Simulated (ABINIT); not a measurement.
# SnS2 (P6_3mc): G0W0 with ABINIT, start to end

Wanted: ground state, empty states, screening and self-energy for SnS2 (P6_3mc).

Method: LDA and many-body steps on it, plane waves, in ABINIT 10.8.3.

## 1. Set-up

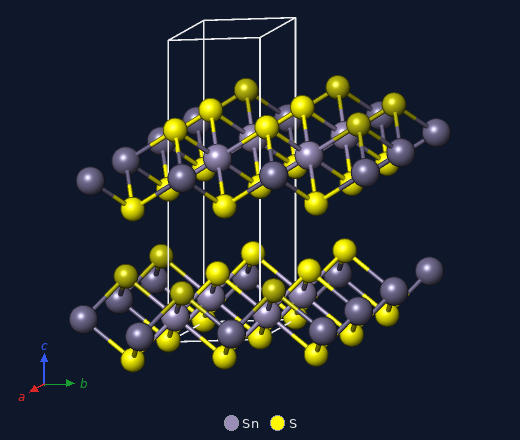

The starting structure, seen slightly off an axis (tin purple, sulfur yellow). 2×2×1 cells are drawn. Some periodic images of atoms are drawn too.

The cell and positions are those that the Materials Project relaxed with its own functionals (PBE, PBE+U or r2SCAN), kept fixed. This is not the form that SnS2 usually takes at ambient conditions.

## 2. Ground state

This step: ABINIT 10.8.3; DFT, LDA, plane waves, norm-conserving pseudopotentials.

The ground-state density comes first.

run.abi reads:

```
acell 3*1.0 Angstrom
rprim 
  3.675846880480 -0.000000000020 0.000000000000
  -1.837923440222 3.183376778928 0.000000000000
  0.000000000000 0.000000000000 12.338948620000
ntypat 2
znucl 50 16
natom 6
typat 1 1 2 2 2 2
xred 
  0.333333333333 0.666666666667 0.625000000000
  0.666666666667 0.333333333333 0.125000000000
  0.666666666667 0.333333333333 0.743404120000
  0.333333333333 0.666666666667 0.243404120000
  0.000000000000 0.000000000000 0.006587810000
  0.000000000000 0.000000000000 0.506587810000
pp_dirpath "pseudos"
pseudos "Sn.upf, S.upf"
ecut 38
ngkpt 6 6 2
nshiftk 1
shiftk 0 0 0
kptopt 1
chksymbreak 0
nband 41
occopt 1
tolvrs 1e-08
nstep 60
prtwf 0
optforces 0
optstress 0
indata_prefix "in"
outdata_prefix "out"
tmpdata_prefix "tmp"
```

Command:

```sh
$ OMP_NUM_THREADS=1 mpirun -n 4 abinit run.abi > log
```

Numbers of over 12 decimals in the logs are rounded to 6 here.

What it wrote:

```text
.Version 10.8.3 of ABINIT. v10.8.2 released Aug 2026.

 Symmetries : space group P6_3 m c (#186); Bravais hP (primitive hexag.)
================================================================================
 Values of the parameters that define the memory need of the present run
     intxc =       0    ionmov =       0      iscf =       7    lmnmax =       6
     lnmax =       6     mgfft =     135  mpssoang =       3    mqgrid =    6471
     natom =       6  nloc_mem =       1    nspden =       1   nspinor =       1
    nsppol =       1      nsym =      12    n1xccc =    2501    ntypat =       2
    occopt =       1   xclevel =       1
-    mband =          41        mffmem =           1         mkmem =           4
       mpw =       10932          nfft =      216000          nkpt =          14
================================================================================
  Rough estimation (10% accuracy) of disk space for files :
================================================================================

--------------------------------------------------------------------------------
------------- Echo of variables that govern the present computation ------------
--------------------------------------------------------------------------------
 -outvars: echo values of preprocessed input variables --------
            acell      1.8897261259E+00  1.8897261259E+00  1.8897261259E+00 Bohr

      chksymbreak           0
             ecut      3.80000000E+01 Hartree
-          fftalg         312

              ixc       -1012
              kpt      0.00000000E+00  0.00000000E+00  0.00000000E+00
                       1.66666667E-01  0.00000000E+00  0.00000000E+00
                       3.33333333E-01  0.00000000E+00  0.00000000E+00
                       5.00000000E-01  0.00000000E+00  0.00000000E+00
                       1.66666667E-01  1.66666667E-01  0.00000000E+00
                       3.33333333E-01  1.66666667E-01  0.00000000E+00
                       3.33333333E-01  3.33333333E-01  0.00000000E+00
                       0.00000000E+00  0.00000000E+00  5.00000000E-01
                       1.66666667E-01  0.00000000E+00  5.00000000E-01
                       3.33333333E-01  0.00000000E+00  5.00000000E-01
                       5.00000000E-01  0.00000000E+00  5.00000000E-01
[...]
kptrlatt        6    0    0      0    6    0      0    0    2
          kptrlen      4.16780633E+01
P           mkmem           4
            natom           6
            nband          41
            ngfft          40      40     135
             nkpt          14
            nstep          60
             nsym          12
           ntypat           2
              occ      2.000000  2.000000  2.000000  2.000000  2.000000  2.000000
                       2.000000  2.000000  2.000000  2.000000  2.000000  2.000000
                       2.000000  2.000000  2.000000  2.000000  2.000000  2.000000
                       2.000000  2.000000  2.000000  2.000000  2.000000  2.000000
                       2.000000  2.000000  2.000000  2.000000  2.000000  2.000000
                       2.000000  2.000000  2.000000  2.000000  0.000000  0.000000
                       0.000000  0.000000  0.000000  0.000000  0.000000
        optforces           0
        optstress           0
            prtwf           0
            rprim      3.6758468805E+00 -2.0000000000E-11  0.0000000000E+00
[...]
spgroup         186

           tolvrs      1.00000000E-08

             xred      3.3333333333E-01  6.6666666667E-01  6.2500000000E-01
[...]
znucl       50.00000   16.00000

================================================================================

 chkinp: Checking input parameters for consistency.

================================================================================
== DATASET  1 ==================================================================
-   mpi_nproc: 4, omp_nthreads: 1 (-1 if OMP is not activated)

--- !DatasetInfo
iteration_state: {dtset: 1, }
dimensions: {natom: 6, nkpt: 14, mband: 41, nsppol: 1, nspinor: 1, nspden: 1, mpw: 10932, }
cutoff_energies: {ecut:  38.0, pawecutdg:  -1.0, }
electrons: {nelect:   6.80000000E+01, charge:   0.00000000E+00, occopt:   1.00000000E+00, tsmear:   1.00000000E-02, }

 Real(R)+Recip(G) space primitive vectors, cartesian coordinates (Bohr,Bohr^-1):
 R(1)=  6.9463439  0.0000000  0.0000000  G(1)=  0.1439606  0.0831157  0.0000000
 R(2)= -3.4731719  6.0157103  0.0000000  G(2)=  0.0000000  0.1662314  0.0000000
 R(3)=  0.0000000  0.0000000 23.3172336  G(3)=  0.0000000  0.0000000  0.0428867
 Unit cell volume ucvol=  9.7436172E+02 bohr^3
 Angles (23,13,12)=  9.00000000E+01  9.00000000E+01  1.20000000E+02 degrees

 getcut: wavevector=  0.0000  0.0000  0.0000  ngfft=  40  40 135
         ecut(hartree)=     38.000   => boxcut(ratio)=   2.07096

--- Pseudopotential description ------------------------------------------------
- Sn Generated using ONCVPSP code by D. R. Hamann
- 50.00000  22.00000  180309                  znucl, zion, pspdat
12 -1012 2 -1 1608                            pspcod,pspxc,lmax,lloc,mmax
     nproj     2     2     2
  pspatm : epsatm=   27.51067946
         --- l  ekb(1:nproj) -->
[...]
pspatm: atomic psp has been read  and splines computed

- S Generated using ONCVPSP code by D. R. Hamann
- 16.00000   6.00000  180309                  znucl, zion, pspdat
12 -1012 2 -1 1132                            pspcod,pspxc,lmax,lloc,mmax
     nproj     2     2     2
  pspatm : epsatm=    8.64647033
         --- l  ekb(1:nproj) -->
[...]
pspatm: atomic psp has been read  and splines computed

   6.09329234E+03                                ecore*ucvol(ha*bohr**3)
--------------------------------------------------------------------------------

_setup2: Arith. and geom. avg. npw (full set) are   10902.625   10902.599

================================================================================

--- !BeginCycle
iteration_state: {dtset: 1, }
solver: {iscf: 7, nstep: 60, nline: 4, wfoptalg: 0, }
tolerances: {tolvrs: 1.00E-08, }

     iter   Etot(hartree)      deltaE(h)  residm     vres2
 ETOT  1  -485.45448933936    -4.855E+02 3.337E-01 7.714E+02
 ETOT  2  -487.27039303752    -1.816E+00 7.453E-03 2.064E+02
 ETOT  3  -487.28655278143    -1.616E-02 2.452E-03 4.631E+00
 ETOT  4  -487.28676648402    -2.137E-04 1.067E-03 9.677E-01
 ETOT  5  -487.28681014622    -4.366E-05 3.360E-04 5.902E-02
 ETOT  6  -487.28681583737    -5.691E-06 2.407E-04 2.833E-03
 ETOT  7  -487.28681592177    -8.440E-08 1.004E-04 3.574E-04
 ETOT  8  -487.28681593456    -1.278E-08 1.205E-04 2.557E-05
 ETOT  9  -487.28681593659    -2.039E-09 5.380E-05 1.079E-06
 ETOT 10  -487.28681593673    -1.384E-10 1.228E-04 4.150E-08
 ETOT 11  -487.28681593678    -4.763E-11 4.325E-05 1.301E-09

 At SCF step   11       vres2   =  1.30E-09 < tolvrs=  1.00E-08 =>converged.

--- !ResultsGS
iteration_state: {dtset: 1, }
comment   : Summary of ground state results
lattice_vectors:
- [  6.9463439,  -0.0000000,   0.0000000, ]
- [ -3.4731719,   6.0157103,   0.0000000, ]
- [  0.0000000,   0.0000000,  23.3172336, ]
lattice_lengths: [   6.94634,    6.94634,   23.31723, ]
lattice_angles: [ 90.000,  90.000, 120.000, ] # degrees, (23, 13, 12)
lattice_volume:   9.7436172E+02
convergence: {deltae: -4.763E-11, res2:  1.301E-09, residm:  4.325E-05, diffor:  0.000E+00, }
etotal    :  -4.87286816E+02
entropy   :   0.00000000E+00
fermie    :   1.37143608E-01
cartesian_stress_tensor: null
pressure_GPa: null
xred      :
- [  3.3333E-01,   6.6667E-01,   6.2500E-01, Sn]
- [  6.6667E-01,   3.3333E-01,   1.2500E-01, Sn]
- [  6.6667E-01,   3.3333E-01,   7.4340E-01,  S]
- [  3.3333E-01,   6.6667E-01,   2.4340E-01,  S]
- [  1.8504E-17,   1.1102E-16,   6.5878E-03,  S]
- [  1.8504E-17,   1.1102E-16,   5.0659E-01,  S]
cartesian_forces: null
force_length_stats: {min: null, max: null, mean: null, }

 Integrated electronic density in atomic spheres:
 ------------------------------------------------
 Atom  Sphere_radius  Integrated_density
[...]
================================================================================

 ----iterations are completed or convergence reached----

 Mean square residual over all n,k,spin=   22.181E-08; max=  43.253E-06
 reduced coordinates (array xred) for    6 atoms
[...]
0.666666666667      0.333333333333      0.125000000000
       0.666666666667      0.333333333333      0.743404120000
       0.333333333333      0.666666666667      0.243404120000
       0.000000000000      0.000000000000      0.006587810000
       0.000000000000      0.000000000000      0.506587810000
 rms dE/dt=  0.0000E+00; max dE/dt=  0.0000E+00; dE/dt below (all hartree)
    1       0.000000000000      0.000000000000      0.000000000000
    2       0.000000000000      0.000000000000      0.000000000000
    3       0.000000000000      0.000000000000      0.000000000000
    4       0.000000000000      0.000000000000      0.000000000000
    5       0.000000000000      0.000000000000      0.000000000000
    6       0.000000000000      0.000000000000      0.000000000000

 cartesian coordinates (angstrom) at end:
    1      1.2e-11     2.122251     7.711843
    2      1.837923     1.061126     1.542369
    3      1.837923     1.061126     9.172825
    4      1.2e-11     2.122251     3.003351
    5     -0.000000     0.000000     0.081287
    6     -0.000000     0.000000     6.250761
 length scales=  1.889726125908  1.889726125908  1.889726125908 bohr
              =  1.000000000000  1.000000000000  1.000000000000 angstroms
 prteigrs : about to open file out_EIG
 Fermi (or HOMO) energy (hartree) =   0.13714   Average Vxc (hartree)=  -0.36209
 Eigenvalues (hartree) for nkpt=  14  k points:
 kpt#   1, nband= 41, wtk=  0.01389, kpt=  0.0000  0.0000  0.0000 (reduced coord)
  -4.58189   -4.58189   -2.96141   -2.96141   -2.96141   -2.96141   -2.96132   -2.96131
  -0.62512   -0.62512   -0.62512   -0.62512   -0.62350   -0.62345   -0.62253   -0.62253
  -0.62250   -0.62250   -0.36106   -0.35752   -0.29585   -0.28783   -0.05846   -0.03188
   0.07995    0.11472    0.11472    0.11703    0.11703    0.12935    0.12935    0.13211
   0.13211    0.13541    0.20193    0.23940    0.26637    0.26926    0.32726    0.32863
   0.33009
 prteigrs : prtvol=0 or 1, do not print more k-points.

--- !EnergyTerms
iteration_state     : {dtset: 1, }
comment             : Components of total free energy in Hartree
kinetic             :  1.69445384308815E+02
hartree             :  2.11718634097645E+02
xc                  : -6.62702258380836E+01
Ewald energy        : -2.09776794022046E+02
psp_core            :  6.25362450298747E+00
local_psp           : -5.91474515337559E+02
non_local_psp       : -7.18292364853880E+00
total_energy        : -4.87286815936781E+02
total_energy_eV     : -1.32597497610300E+04
band_energy         : -6.75962706150760E+01

== END DATASET(S) ==============================================================
================================================================================

 -outvars: echo values of variables after computation  --------
           etotal     -4.8728681594E+02
            nband          41
             nkpt          14
          spgroup         186
 [... the other variables as echoed above ...]

 Calculation completed.
```

The job ended after 79 s (4 MPI ranks of Arm Neoverse V1, shared host; peak memory 0.53 GiB; 5.3 min of CPU time).

Numbers from this step:

```yaml
total_energy: -13259.7498 eV
gap: 1.226 eV
k_of_the_valence_top: 0.1667, 0.1667, 0
k_of_the_conduction_bottom: 0.5, 0, 0
least_direct_gap: 1.436 eV
```

The gap is indirect, with the least direct gap 0.21 eV higher.

(Part 1 of 3 ends here.)

[Paths, hosts, dates, memory and timing lines, banners, echoed tables and standing remarks are left out of the program output.]

[Logs are printed without paths, hosts, clocks, repeated set-up lines and the standing remarks that a program may print on its own settings, such as how far it seeks lower states.]

[Runs of the session that timed out or met a known fault of the program may be left out.]

[Hosts, paths, dates, database ids (printed as entryN), source tags and the programs' standing remarks are cut or masked in the printed files.]

[G0W0 gaps are taken among the corrected bands and points alone; a level outside them can change the order at an edge.]

[Where the unnamed code stands beside ABINIT at settings called matched, ABINIT's density can come from a denser mesh and the files from another edition; pairs whose starting gaps differed by over 0.03 eV were left out, so agreement reads better than it is.]
